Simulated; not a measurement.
# CsCaF3 (Pm-3m): Ca_Cs, q = 0, part 2 of 3

Aim: the structure, spin and electronic states of Ca_Cs in CsCaF3 (Pm-3m) with charge 0. The model is a cell of 60 host atoms with 1 Cs taken out and 1 Ca put in.

Plane-wave PAW DFT, PBEsol; relaxation and single points of a defect supercell.

So far: The starting structure; Relaxing the atoms, PBEsol.

### 2. Relaxing the atoms, PBEsol (continued)

Level of this step: plane-wave PAW DFT, PBEsol; relaxation of all atoms of a defect supercell.

The steps of the relaxation:

```csv
step,energy less that of the first step (eV),largest force component (eV/Å)
1,0.0000,0.7122
2,-0.2181,0.3031
3,-0.5286,0.3187
4,-0.7697,0.3776
5,-0.9870,0.3068
6,-1.2465,0.4521
7,-1.3853,0.5564
8,-1.4288,0.2683
9,-1.4712,0.0406
10,-1.4788,0.0191
11,-1.4788,0.0325
12,-1.4795,0.0094
```

Relaxation step 11 was tried and not accepted.

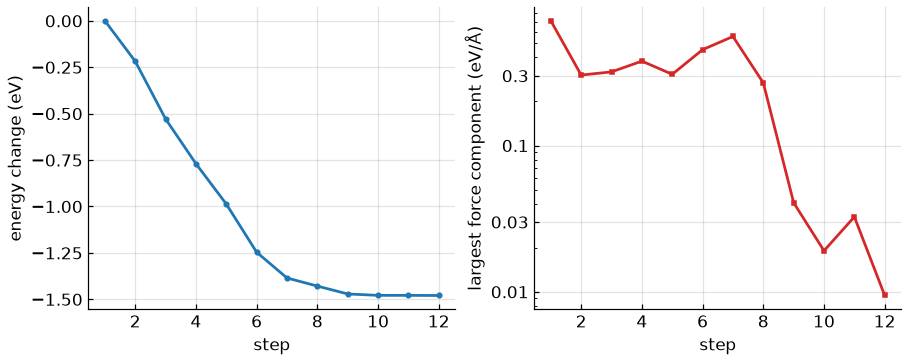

Energy and largest force along the relaxation.

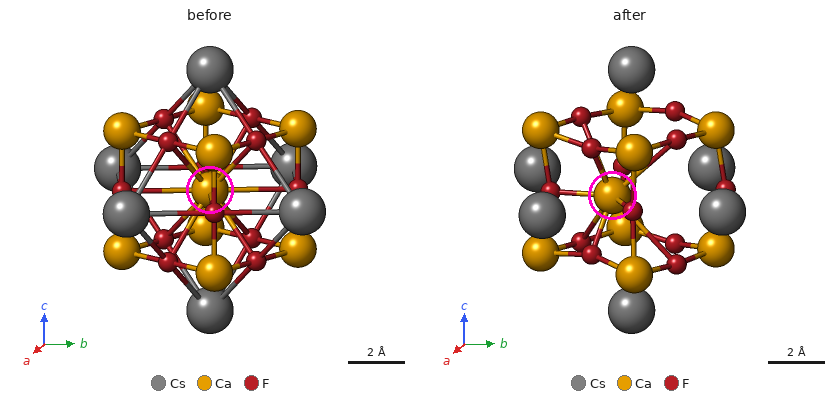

Before and after: the atoms that start within 5 Å of the centre. Ca48, which moves most, is ringed if it is among them.

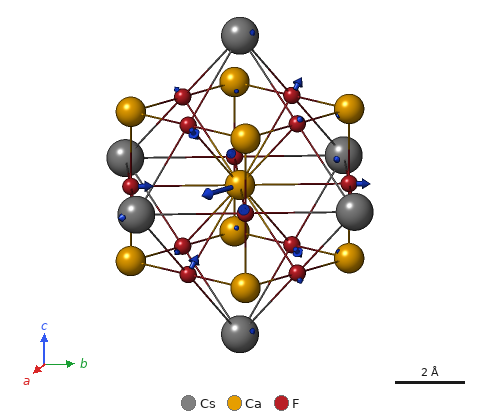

Displacements in the relaxation from the typed sites near the centre, exaggerated, the mean shift taken out; the longest in the cell stands for 0.92 Å.

The atoms that moved most (Å, from the sites as typed, ahead of the random displacement, the mean shift of all atoms taken out):

```csv
atom,dx,dy,dz,length
Ca48,0.919,-0.002,-0.002,0.919
F57,-0.219,-0.003,-0.263,0.343
F58,-0.224,-0.256,0.000,0.340
F42,-0.217,-0.003,0.261,0.340
F30,-0.232,0.240,0.000,0.333
F56,-0.210,-0.002,0.224,0.307
F41,-0.209,-0.002,-0.224,0.306
F60,-0.189,0.233,0.000,0.300
```

The largest force component ends at 0.0094 eV/Å, within the tolerance of 0.02 eV/Å. The energy fell by 1.48 eV, counted from the randomly displaced start.

Neighbours of Ca48 at the end:

```csv
atom,distance (Å)
F42,2.274
F57,2.274
F58,2.278
F30,2.286
F38,3.405
F39,3.410
F54,3.414
F53,3.414
```

### 3. Levels and charges at this geometry

Defect states can disperse in a cell of this size, so the energy is taken again at a 2×2×2 shifted mesh, on the relaxed structure. This run also reports how far each state near the gap is spread, and the spin density at the nuclei.

The sampling is now a 2×2×2 shifted mesh.

Contents of q0_M1.point/input.yaml:

```yaml
crystal:
  checkpoint: "../q0_M1.relax.run"
  host: checkpoint
basis:
  ecutwfc: 420
  xc_grid: 2
hamiltonian:
  xc: pbesol
kpoints:
  mp_grid: { grid: [2, 2, 2], shift: [0.5, 0.5, 0.5] }
magnetization:
  spin_polarized: true
  initial_magnetization: 1
  spin_locking: { lock_magnetization: hard }
scf:
  occupations: { method: fermi_dirac, width: 0.01 }
  max_iter: 100
output:
  forces: true
  eigenvalues: true
  charged_corrections:
    epsilon: 2.41
    static_epsilon: 9.75
    defect_position: [0.666667, 0.666667, 0.5]
  eigenstates: { localisation: true }
  populations: true
  efg: {}
  band_densities: [{ bands: [v1, v1] }, { bands: [c1, c1] }]
  write_density: true
  write_potential: true
  volumetric_format: npy
  elf: true
checkpoint:
  read: "../q0_M1.relax.run"
  write: "../q0_M1.point.run"
  compress: false
  write_wavefunctions: false
  write_every: 100000
```

Launch:

```bash
$ dft run input.yaml --threads 4 --pin off --max-ram 7536MiB --backend cpu --events-out ev --progress --plain --runs-dir out
```

Numbers of over 12 decimals in the logs are rounded to 6 here.

Output:

```text
[...]
crystal.checkpoint: the structure is that of <dir>, a `relax` run, at its step 12: its result, under pbesol at a charge of 0 e; 60 atoms read, 0 with a starting moment; crystal.structure_sha256 for this input is
Cs: output.efg is read without spin–orbit coupling, which moves field gradients at and beside such atoms by some per cent and up to a factor of two; PAW files take it under magnetization.noncollinear and magnetization.spin_orbit
[...]
Crystal: 60 atoms, lattice volume = 1088.937 Å³
Basis set: ecut = 420 eV, 21293 PW (Γ), exchange–correlation on 144×180×128 points (8 copies of the dense FFT grid, shifted against one another)
Bands: 301, of which v1, the nominal top of the filled ones, is band 241 counted from 1 (240 counted from 0)
Symmetry: 1 space group operations
[...]
k-points: 4 of 8 (time reversal used)
[...]
Stability of the state it starts from, as read at its close in the collinear treatment: not read negative (Ritz values of 1 − χ₀K, real part plus size of imaginary part, from 1.2 to 1.4, by its mixing steps under no symmetry); [...]
Starting moments: Σ|m| = 1 μB on 60 of 60 sites; this step starts from the density that it was given
[...]
iter 1 solved again at ethr=2.30e-7 eV; its pass at ethr=3.10e-3 eV (dr2=1.11e-3 eV) is discarded
[...]
SCF iter   6: F=-113684.919615 eV  HF=-113684.919615 eV  |F-HF|=1.14e-8  |Δ(HF+E_count)|=   2.79e-8  Δρ=7.13e-7 (↑7.13e-7 ↓6.70e-7)  dr2=2.05e-8  dr2_m=1.30e-10  M=1.000 μB ∫|m|=1.013 μB  ethr=2.08e-11  ⟨swp⟩=10.2  Hψ=15251  notcnv=0
SCF 1 converged in 6 iterations: F = -113684.919615 eV  dr2 = 2.05e-8
[...]
SCF converged after 6 iterations
[...]
Magnetization: 1.0000 μB (241.0000 up, 240.0000 down)
Absolute magnetization: 1.0156 μB (∫|ρ↑−ρ↓|, with the PAW one-centre terms)
[...]
Per-site moments (μB) at R_I (Å): [(0.000658521, 1.265137), (0.000611041, 1.267875), (0.000141151, 1.258954), [... 57 left out ...]
Free energy (F): -113684.919615 eV
[...]
Internal energy: -113684.919615 eV  (E = F + TS)
E sigma→0 (E₀):  -113684.919615 eV
Fermi energy:    9.147446 (↑ 9.451560, ↓ 6.153994) eV
[...]
--- Forces (eV/Å), atoms counted from 1 ---
  atom   1  Cs     0.00043180     0.00113178    -0.00037250
  atom   2  Cs    -0.00005417     0.00086742     0.00050942
  [... 27 atoms left out ...]
  atom  30  F     -0.00245271    -0.00143204    -0.00203238
  [... 7 atoms left out ...]
  atom  38  F     -0.00187762     0.00318512    -0.00044638
  atom  39  F      0.00037909    -0.00434972     0.00031124
  [... 2 atoms left out ...]
  atom  42  F     -0.00693210     0.00311584     0.00516931
  [... 5 atoms left out ...]
  atom  48  Ca     0.01532923    -0.00211927     0.00391723
  [... 4 atoms left out ...]
  atom  53  F     -0.00189735     0.00491770    -0.00131603
  atom  54  F     -0.00207571    -0.00359520     0.00129023
  [... 2 atoms left out ...]
  atom  57  F     -0.00540290     0.00246950    -0.00313639
  atom  58  F     -0.00183898    -0.00369226    -0.00208614
  atom  59  F      0.00317768     0.00579518     0.00165427
  [... 1 atom left out ...]
  max |Σ_I F_I| component: 6.79e-5 eV/Å
--- PAW observables at the nuclei: V_zz in 10²¹ V/m², potentials from the cell's mean, atoms counted from 1 ---
  [... 58 lines on atoms farther from the defect left out ...]
  atom  30  F  V_zz =    -1.627002   η = 0.2611   by run symmetry: allowed
            electrostatic potential = -737.355921 V   contact ρ = 3109.099056 e/Å³   contact ρ_s (e/Å³): all electrons +0.199530, valence +0.211279
  [... 14 lines on atoms farther from the defect left out ...]
  atom  38  F  V_zz =    +1.421838   η = 0.0249   by run symmetry: allowed
[...]
atom  39  F  V_zz =    +1.412202   η = 0.0357   by run symmetry: allowed
[...]
atom  42  F  V_zz =    -1.523643   η = 0.2694   by run symmetry: allowed
[...]
atom  48  Ca V_zz =    -0.672822   η = 0.1859   by run symmetry: allowed
[...]
atom  53  F  V_zz =    +1.428372   η = 0.0382   by run symmetry: allowed
[...]
atom  54  F  V_zz =    +1.413576   η = 0.0456   by run symmetry: allowed
[...]
atom  57  F  V_zz =    -1.523054   η = 0.2640   by run symmetry: allowed
[...]
atom  58  F  V_zz =    -1.564632   η = 0.2473   by run symmetry: allowed
[...]
atom  59  F  V_zz =    +1.757373   η = 0.9098   by run symmetry: allowed
[...]
--- Band table (eV; the first three rows and the last of 8) ---
[...]
[... further k-points left out ...]
--- Löwdin populations: 60 sites ---
  site symbol       q [e]    m [muB]
     0     Cs      8.1130     0.0018
     1     Cs      8.1127     0.0015
  [... 27 atoms left out ...]
    29      F      7.7649     0.0068
  [... 7 atoms left out ...]
    37      F      7.7674     0.0049
    38      F      7.7677     0.0052
  [... 2 atoms left out ...]
    41      F      7.7647     0.0070
  [... 5 atoms left out ...]
    47     Ca      8.6294     0.4275
  [... 4 atoms left out ...]
    52      F      7.7674     0.0049
    53      F      7.7678     0.0052
  [... 2 atoms left out ...]
    56      F      7.7647     0.0070
    57      F      7.7646     0.0069
    58      F      7.7685     0.0064
  [... 1 atom left out ...]
  spilling = 0.008778 (of n_electrons = 481.000000)
--- Band densities, each state counted as filled ---
  window                                       electrons  max residual (eV)  cut levels
  bands: [v1, v1]                    1.000000 + 1.000000             8.9e-5           0
  bands: [c1, c1]                    1.000000 + 1.000000             3.2e-4           0
```

Wall time 3.6 min (4 threads of Arm Neoverse V2, shared host); peak memory 6.1 GiB.

Under PBEsol at a 2×2×2 shifted mesh the largest force component on this structure is 0.02 eV/Å.

States next to the filling edge at the first k-point, on the run's own zero (eigenstates.tsv). The participation number counts the atoms that a state is spread over, of 60; bands count from 0.

```
spin  band  energy (eV)  occupation  participation  largest share on  share
down   234        2.592        1.00           11.6               F59   0.21
down   235        2.606        1.00           11.3               F44   0.21
down   236        2.619        1.00           13.5               F56   0.15
down   237        2.639        1.00           15.1                F8   0.11
down   238        2.666        1.00            7.7               F45   0.27
down   239        2.728        1.00            7.5               F45   0.25
down   240        9.642        0.00           11.8              Ca48   0.25
down   241       10.444        0.00           41.7              Ca48   0.08
down   242       10.695        0.00           25.7              Ca48   0.14
down   243       10.736        0.00            3.8              Ca48   0.50
down   244       10.819        0.00            9.0              Ca48   0.31
  up   235        2.599        1.00           15.6               F44   0.16
  up   236        2.610        1.00           13.4               F45   0.15
  up   237        2.632        1.00           15.0               F44   0.12
  up   238        2.659        1.00            7.2               F45   0.30
  up   239        2.718        1.00            7.2               F45   0.27
  up   240        8.716        1.00            6.0              Ca48   0.37
  up   241       10.223        0.00           13.8              Ca48   0.24
  up   242       10.317        0.00            5.5              Ca48   0.40
  up   243       10.516        0.00           14.0              Ca48   0.24
  up   244       10.657        0.00            3.7              Ca48   0.51
  up   245       10.671        0.00           20.3              Ca48   0.18
```

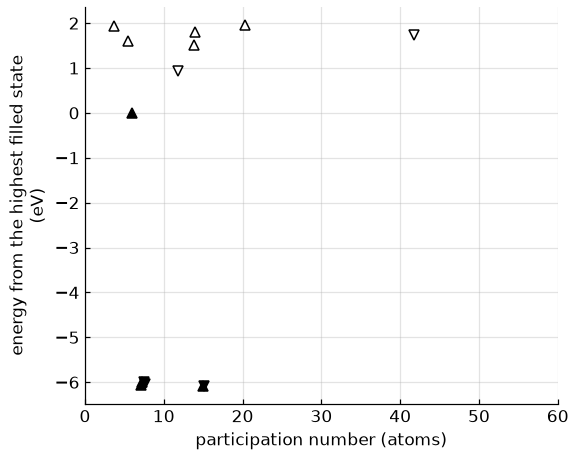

States next to the filling edge at the first k-point: energy against spread. Filled marks are occupied, open marks empty; triangles up and down are the spins.

Under PBEsol at the first k-point of a 2×2×2 shifted mesh, the highest filled state is spin up, spread over 6 of 60 atoms, and the lowest empty one, 0.93 eV above it, is spin down, spread over 12 of 60 atoms.

Valence electrons by atom (Löwdin), nearest atoms first, with the excess over far atoms of the same element, which can also hold differences between inequivalent host sites (the log counts sites from 0):

```
atom  distance from the centre (Å)  electrons  excess
Ca48                          0.92      8.629   0.369
 F57                          2.84      7.765  -0.002
 F58                          2.84      7.765  -0.002
 F42                          2.84      7.765  -0.002
 F30                          2.84      7.765  -0.002
 F38                          3.29      7.767   0.000
 F39                          3.29      7.768   0.001
 F54                          3.29      7.768   0.001
```

The largest moments in the atoms' spheres: Ca48 0.05, F60 0.01, F59 0.01, F56 0.01, F41 0.01, Cs47 0.01 μB.

Isotropic hyperfine couplings from the contact spin densities (Fermi contact term with core polarisation, no dipolar part), the largest:

```csv
atom,isotope,distance from the centre (Å),contact spin density (e/Å³),A (MHz)
Ca48,43Ca,0.92,5.03,-224.5
F59,19F,3.42,0.267,166.5
F60,19F,3.48,0.261,162.8
F56,19F,3.48,0.255,159.0
F41,19F,3.48,0.254,158.4
F57,19F,2.84,0.207,129.0
F42,19F,2.84,0.206,128.5
F58,19F,2.84,0.205,128.1
F54,19F,3.29,0.204,127.1
F39,19F,3.29,0.204,127.1
```

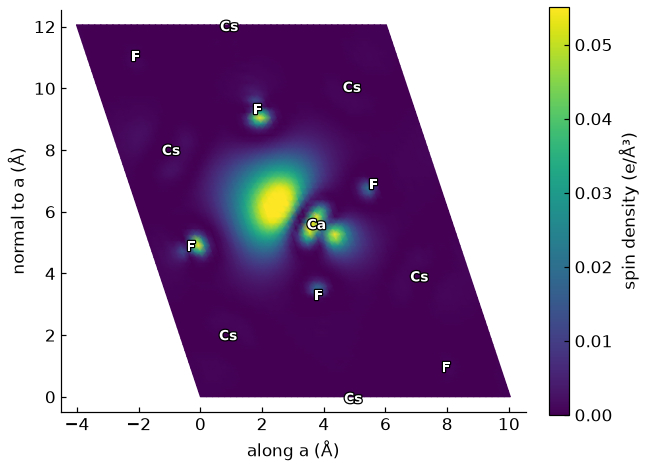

Spin density in the ab plane at fractional z = 0.500, through the centre, with atoms of Cs and F and Ca within 0.45 Å of it.

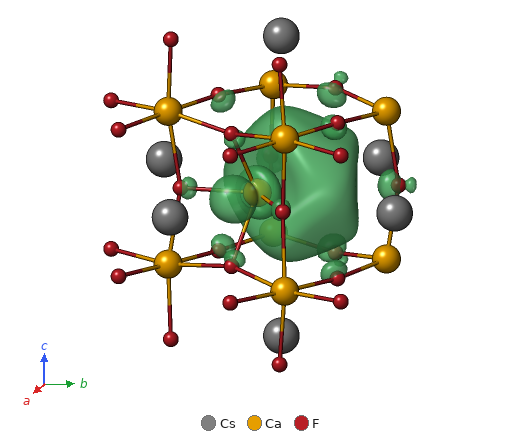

Surface of spin density = 0.0068 e/Å³, which holds about 70 % of the integral of its size. Atoms within 5.5 Å of the centre are drawn.

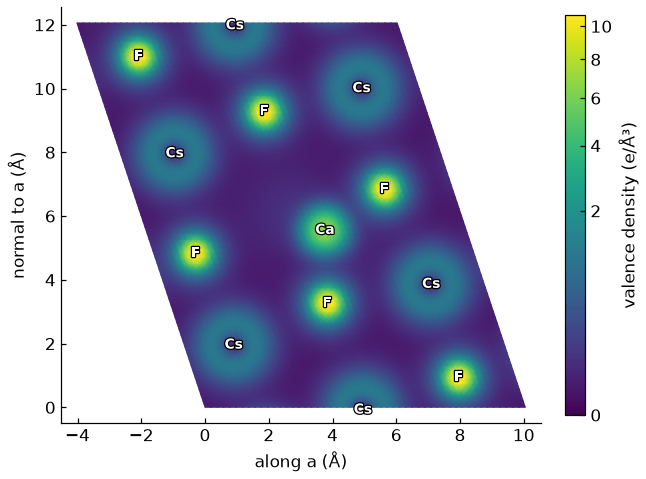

Valence density in the ab plane at fractional z = 0.500, through the centre, with atoms of Cs and F and Ca within 0.45 Å of it. It is the smooth field of the valence electrons, not physical close to the nuclei. The colour scale is stretched toward low values.

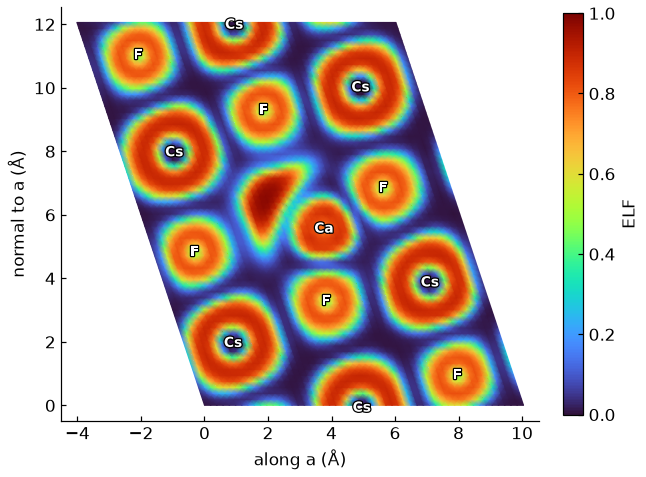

ELF in the ab plane at fractional z = 0.500, through the centre, with atoms of Cs and F and Ca within 0.45 Å of it. It is the smooth field of the valence electrons, not physical close to the nuclei.

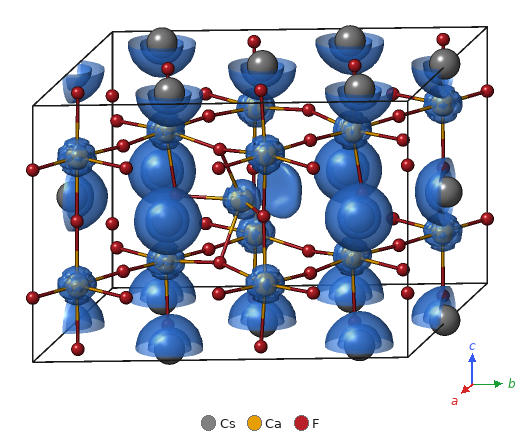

Surface of ELF = 0.85.

[end of part 2 of 3]

[Logs are printed without paths, hosts, clocks, repeated set-up lines and the standing remarks that a program may print on its own settings, such as how far it seeks lower states.]

[Hosts, paths, dates, database ids (printed as entryN), source tags and the programs' standing remarks are cut or masked in the printed files.]

[A defect's name tells the site on which it was built; relaxed atoms can leave that site.]

[For some hosts the program warned that the k-mesh of the response run may be too coarse for force constants and the static dielectric constant; such warnings are not shown here.]
